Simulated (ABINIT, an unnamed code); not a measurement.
# SrClF (P4/nmm): G0W0 with ABINIT, start to end, part 3 of 3

Wanted: ground state, empty states, screening and self-energy for SrClF (P4/nmm).

ABINIT 10.8.3; LDA and many-body steps on it, plane waves. Known limits of the many-body steps: not at the basis limit; no spin-orbit coupling; coarse k mesh.

So far. Step 3 (Bands along the symmetry lines): The gap is 5.614 eV, as in the run before at this level. Step 4 (Empty states on the mesh, 4×4×2 mesh, 320 bands): On this mesh the gap is 5.614 eV.

## 5. Screening, 4×4×2 mesh, 292 bands, screening to 217.7 eV

The RPA dielectric matrix is built and inverted for each q.

This step: RPA screening on LDA, plane waves, norm-conserving pseudopotentials.

run.abi

```
acell 3*1.0 Angstrom
rprim 
  4.125900000000 0.000000000000 0.000000000000
  0.000000000000 4.125900000000 0.000000000000
  0.000000000000 0.000000000000 6.957900000000
ntypat 3
znucl 38 17 9
natom 6
typat 1 1 2 2 3 3
xred 
  0.500000000000 0.000000000000 0.201500000000
  0.000000000000 0.500000000000 0.798500000000
  0.500000000000 0.000000000000 0.642900000000
  0.000000000000 0.500000000000 0.357100000000
  0.000000000000 0.000000000000 0.000000000000
  0.500000000000 0.500000000000 0.000000000000
pp_dirpath "pseudos"
pseudos "Sr.upf, Cl.upf, F.upf"
ecut 36
ngkpt 4 4 2
nshiftk 1
shiftk 0 0 0
kptopt 1
chksymbreak 0
istwfk *1
occopt 1
irdwfk 1
optdriver 3
nband 292
ecuteps 8
inclvkb 2
awtr 1
symchi 1
indata_prefix "in"
outdata_prefix "out"
tmpdata_prefix "tmp"
```

Command:

```sh
> OMP_NUM_THREADS=1 mpirun -n 4 abinit run.abi > log
```

Numbers of over 12 decimals in the logs are rounded to 6 here.

Log:

```text
.Version 10.8.3 of ABINIT. v10.8.2 released Aug 2026.

 Symmetries : space group P4/n m m (#129); Bravais tP (primitive tetrag.)
[... echo of the input left out ...]
== DATASET  1 ==================================================================
-   mpi_nproc: 4, omp_nthreads: 1 (-1 if OMP is not activated)

--- !DatasetInfo
iteration_state: {dtset: 1, }
dimensions: {natom: 6, nkpt: 12, mband: 292, nsppol: 1, nspinor: 1, nspden: 1, mpw: 8295, }
cutoff_energies: {ecut:  36.0, pawecutdg:  -1.0, }
electrons: {nelect:   4.80000000E+01, charge:   0.00000000E+00, occopt:   1.00000000E+00, tsmear:   1.00000000E-02, }

 SCREENING: Calculation of the susceptibility and dielectric matrices

 Based on a program developped by R.W. Godby, V. Olevano, G. Onida, and L. Reining.
 Incorporated in ABINIT by V. Olevano, G.-M. Rignanese, and M. Torrent.
.Using double precision arithmetic ; gwpc =  8

[... cell and pseudopotentials left out ...]
--------------------------------------------------------------------------------

 ==== K-mesh for the wavefunctions ====
 Number of points in the irreducible wedge :    12
[... list of points left out ...]
 Together with 16 symmetry operations and time-reversal symmetry
 yields    32 points in the full Brillouin Zone.

 ==== Q-mesh for the screening function ====
 Number of points in the irreducible wedge :    12
[... list of points left out ...]
 Together with 16 symmetry operations and time-reversal symmetry
 yields    32 points in the full Brillouin Zone.

 setmesh: FFT mesh size selected  =    32x   32x   54
          total number of points  =        55296

 vcoul_init : cutoff-mode = AUXILIARY_FUNCTION
 q-points for optical limit:   1
     1)      0.000010    0.000020    0.000030

- screening: taking advantage of time-reversal symmetry
- Maximum band index for partially occupied states nbvw = 24
- Remaining bands to be divided among processors   nbcw = 268
- Number of bands treated by each node ~67

 Number of electrons calculated from density =   48.0000; Expected =   48.0000
 average of density, n =  0.060052
 r_s =    1.5841
 omega_plasma =   23.6385 [eV]

 calculating chi0 at frequencies [eV] :
  1    0.000000E+00    0.000000E+00
  2    0.000000E+00    2.363851E+01

--------------------------------------------------------------------------------
  q-point number  1        q = ( 0.000000, 0.000000, 0.000000) [r.l.u.]
--------------------------------------------------------------------------------
[... chi0 elements left out ...]
 For q-point:  0.000010 0.000020 0.000030
  dielectric constant =   2.8532
  dielectric constant without local fields =   3.2698

  Average fulfillment of the sum rule on Im[epsilon] for q-point    1 :     77.75  [%]
[... wings left out ...]
  q-point number  2        q = ( 0.250000, 0.000000, 0.000000) [r.l.u.]
--------------------------------------------------------------------------------
[... chi0 elements left out ...]
  Average fulfillment of the sum rule on Im[epsilon] for q-point    2 :     82.10  [%]

 [... 10 further q-points ...]
```

Hardware: 4 MPI ranks of Arm Neoverse V1, shared host.

Numbers from this step:

```
ε∞ with local fields, on this mesh, along the program's q direction : 2.853
the same without local fields                                       : 3.270
plasma frequency                                                    : 23.64 eV
plane waves in the screening matrix                                 : 829
```

Local fields lower ε∞ by 13 %. On a Γ-centred mesh this coarse the value itself is usually too large, while a short band sum pulls it down.

## 6. Self-energy, 4×4×2 mesh, 292 bands, screening to 217.7 eV

The self-energy is evaluated for the states that the input lists, and the levels follow from it, in one-shot runs by the linearised quasiparticle equation.

This step: G0W0 on LDA, plane waves, norm-conserving pseudopotentials.

Edit run.abi of step 5 so:

```diff
@@ -27,8 +27,15 @@
 irdwfk 1
-optdriver 3
+optdriver 4
 nband 292
+gwcalctyp 0
+ecutsigx 36
+symsigma 1
+nkptgw 1
+kptgw 
+  0.0000000000 0.0000000000 0.0000000000
+bdgw 
+  23 26
 ecuteps 8
-inclvkb 2
-awtr 1
-symchi 1
+irdscr 1
+ppmodel 1
 indata_prefix "in"
```

Log:

```text
.Version 10.8.3 of ABINIT. v10.8.2 released Aug 2026.

 Symmetries : space group P4/n m m (#129); Bravais tP (primitive tetrag.)
[... echo of the input left out ...]
== DATASET  1 ==================================================================
-   mpi_nproc: 4, omp_nthreads: 1 (-1 if OMP is not activated)

--- !DatasetInfo
iteration_state: {dtset: 1, }
dimensions: {natom: 6, nkpt: 12, mband: 292, nsppol: 1, nspinor: 1, nspden: 1, mpw: 8295, }
cutoff_energies: {ecut:  36.0, pawecutdg:  -1.0, }
electrons: {nelect:   4.80000000E+01, charge:   0.00000000E+00, occopt:   1.00000000E+00, tsmear:   1.00000000E-02, }

 SIGMA: Calculation of the GW corrections

 Based on a program developped by R.W. Godby, V. Olevano, G. Onida, and L. Reining.
 Incorporated in ABINIT by V. Olevano, G.-M. Rignanese, and M. Torrent.
.Using double precision arithmetic ; gwpc =  8

[... cell and pseudopotentials left out ...]
--------------------------------------------------------------------------------

 ==== K-mesh for the wavefunctions ====
 Number of points in the irreducible wedge :    12
[... list of points left out ...]
 Together with 16 symmetry operations and time-reversal symmetry
 yields    32 points in the full Brillouin Zone.

 ==== Q-mesh for screening function ====
 Number of points in the irreducible wedge :    12
[... list of points left out ...]
 Together with 16 symmetry operations and time-reversal symmetry
 yields    32 points in the full Brillouin Zone.

 vcoul_init : cutoff-mode = AUXILIARY_FUNCTION
 q-points for optical limit:   1
     1)      0.000010    0.000020    0.000030
 setmesh: FFT mesh size selected  =    48x   48x   75
          total number of points  =       172800

 Number of electrons calculated from density =   48.0000; Expected =   48.0000
 average of density, n =  0.060052
 r_s =    1.5841
 omega_plasma =   23.6385 [eV]

 === KS Band Gaps ===
  >>>> For spin  1
   Minimum direct gap =   5.6138 [eV], located at k-point      :   0.0000  0.0000  0.0000
   Fundamental gap    =   5.6138 [eV], Top of valence bands at :   0.0000  0.0000  0.0000
                                       Bottom of conduction at :   0.0000  0.0000  0.0000
 SIGMA fundamental parameters:
 PLASMON POLE MODEL  1
 number of plane-waves for SigmaX                 8295
 number of plane-waves for SigmaC and W            829
 number of plane-waves for wavefunctions          8295
 number of bands                                   292
 number of independent spin polarizations            1
 number of spinorial components                      1
 number of k-points in IBZ                          12
 number of q-points in IBZ                          12
 number of symmetry operations                      16
 number of k-points in BZ                           32
 number of q-points in BZ                           32
 number of frequencies for dSigma/dE                 9
 frequency step for dSigma/dE [eV]                0.25
 number of omega for Sigma on real axis              0
 max omega for Sigma on real axis  [eV]           0.00
 zcut for avoiding poles [eV]                     0.10

 EPSILON^-1 parameters (SCR file):
 dimension of the eps^-1 matrix on file            829
 dimension of the eps^-1 matrix used               829
 number of plane-waves for wavefunctions          8295
 number of bands                                   292
 number of q-points in IBZ                          12
 number of frequencies                               2
 number of real frequencies                          1
 number of imag frequencies                          1

 matrix elements of self-energy operator (all in [eV])

 Perturbative Calculation

--- !SelfEnergy_ee
iteration_state: {dtset: 1, }
kpoint     : [   0.000,    0.000,    0.000, ]
spin       : 1
KS_gap     :    5.614
QP_gap     :    8.877
Delta_QP_KS:    3.263
data: !SigmaeeData |
     Band     E0 <VxcDFT>   SigX SigC(E0)      Z dSigC/dE  Sig(E)    E-E0       E
       23   2.589 -14.696 -19.172   2.158   0.815  -0.227 -16.586  -1.890   0.699
       24   2.589 -14.696 -19.172   2.158   0.815  -0.227 -16.586  -1.890   0.699
       25   8.203  -9.633  -4.648  -3.395   0.864  -0.158  -8.260   1.374   9.576
       26   8.355 -10.055  -5.068  -3.586   0.859  -0.164  -8.852   1.203   9.558

== END DATASET(S) ==============================================================
================================================================================

 -outvars: echo values of variables after computation  --------
           etotal      0.0000000000E+00
            nband         292
             nkpt          12
          spgroup         129
 [... the other variables as echoed above ...]

 Calculation completed.
```

Numbers from this step:

* G0W0 gap on the points computed: 8.859 eV
* starting gap on the mesh: 5.614 eV
* k of the valence top: 0, 0, 0
* k of the conduction bottom: 0, 0, 0
* Z at the valence top: 0.815
* Z at the conduction bottom: 0.859
* least direct G0W0 gap on the computed points: 8.859 eV

The gap on the mesh goes from 5.61 eV to 8.86 eV, a correction of +3.25 eV.

Limits: finite bands, cutoff and mesh; no spin-orbit coupling; coarse k mesh. v1 is the top filled band, c1 the lowest empty one. Levels before and after the correction, in eV, zero at the valence-band top of each column:

```csv
,conduction bottom,valence top
Kohn-Sham,5.61,0.00
G0W0,8.86,0.00
```

```csv
,level,energy (eV)
Kohn-Sham,Γ v2-v1,0.000
Kohn-Sham,Γ c1,5.614
Kohn-Sham,Γ c2,5.766
G0W0,Γ v2-v1,0.000
G0W0,Γ c1,8.877
G0W0,Γ c2,8.859
```

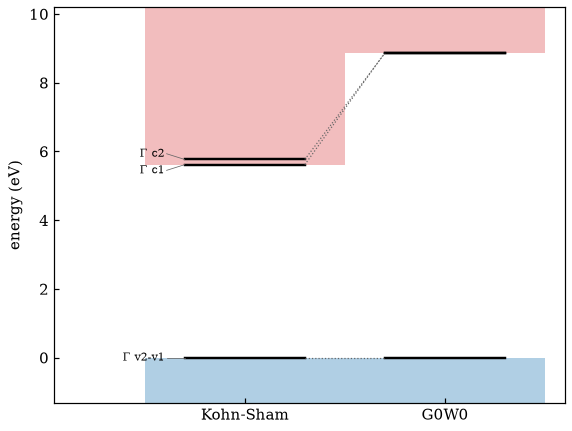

Levels before and after the correction. Shaded: valence and conduction bands.

## 8. Results

```
LDA gap              : 5.61 eV, direct
G0W0 gap on the mesh : 8.86 eV
GW settings          : 4×4×2 mesh, 292 bands, screening to 217.7 eV, Godby-Needs plasmon pole
known limits         : not at the basis limit; no spin-orbit coupling; coarse k mesh
```

What this shows: G0W0 moves the gap on the mesh from 5.61 eV to 8.86 eV (+3.25 eV), with Z of 0.81 and 0.86 at the edges. Local fields lower the RPA ε∞ on this mesh from 3.27 to 2.85; a Γ-centred mesh this coarse tends to raise both, most where the direct gap is narrow, while a short band sum lowers them. Only 1 of the mesh's irreducible points was corrected, so a valley elsewhere could overtake. The dearest step here is «screening». Bands and cutoff are finite, so the gap is not at the basis limit. The miss can reach some tenths of an eV and take either sign; the mesh is an error of its own. In the G0W0 run levels were corrected at 1 k point alone, so a gap called «on the mesh» is the least over those, and an edge elsewhere would be missed. The 4×4×2 mesh is coarse for this cell, which bears on the long-range parts of exchange and screening. The many-body steps are scalar-relativistic: spin-orbit coupling is not in them.

[Paths, hosts, dates, memory and timing lines, banners, echoed tables and standing remarks are left out of the program output.]

[Logs are printed without paths, hosts, clocks, repeated set-up lines and the standing remarks that a program may print on its own settings, such as how far it seeks lower states.]

[Runs of the session that timed out or met a known fault of the program may be left out.]

[Hosts, paths, dates, database ids (printed as entryN), source tags and the programs' standing remarks are cut or masked in the printed files.]

[G0W0 gaps are taken among the corrected bands and points alone; a level outside them can change the order at an edge.]

[Where the unnamed code stands beside ABINIT at settings called matched, ABINIT's density can come from a denser mesh and the files from another edition; pairs whose starting gaps differed by over 0.03 eV were left out, so agreement reads better than it is.]
